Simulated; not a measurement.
# Relaxation around a P vacancy in NaP

A P vacancy in NaP, a crystal with space group P2₁2₁2₁: neutral, in a supercell of 63 atoms whose total spin moment was set to 1 μB. The atoms were relaxed with PBEsol.

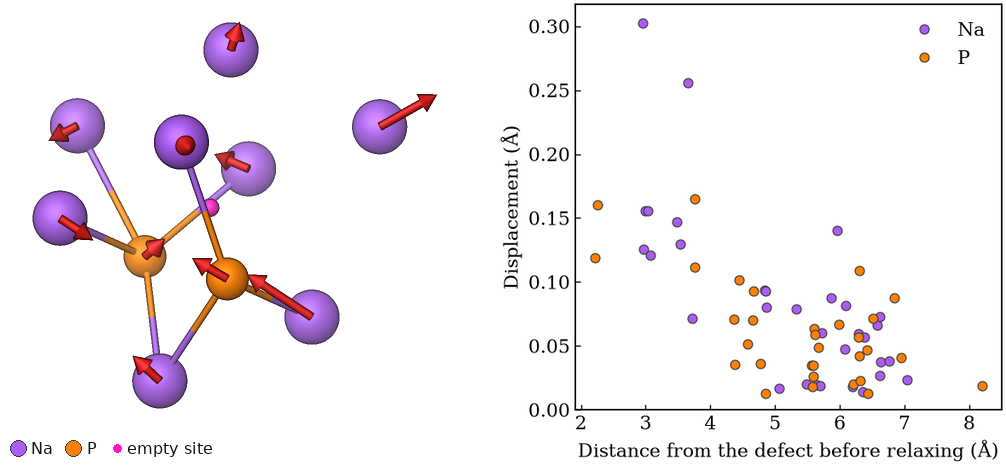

Left: the surroundings of the defect before relaxing, with arrows 5 times as long as the displacements. Right: how far each atom moves.

The nearest neighbours of the empty site are two P. Their distance from it shrinks from 2.23 to 2.15 Å on average. The largest displacement is 0.30 Å; beyond 5.6 Å, half the shortest distance between a defect and its periodic image, no atom moves by more than 0.15 Å.

Measured cost: 1.9 min on 4 threads of Intel Xeon Platinum 8488C (Sapphire Rapids), shared host (relaxation of atoms, PBEsol, spin-polarised, Na32P31, 63 atoms, k-mesh 1×1×1, cutoff 420 eV).
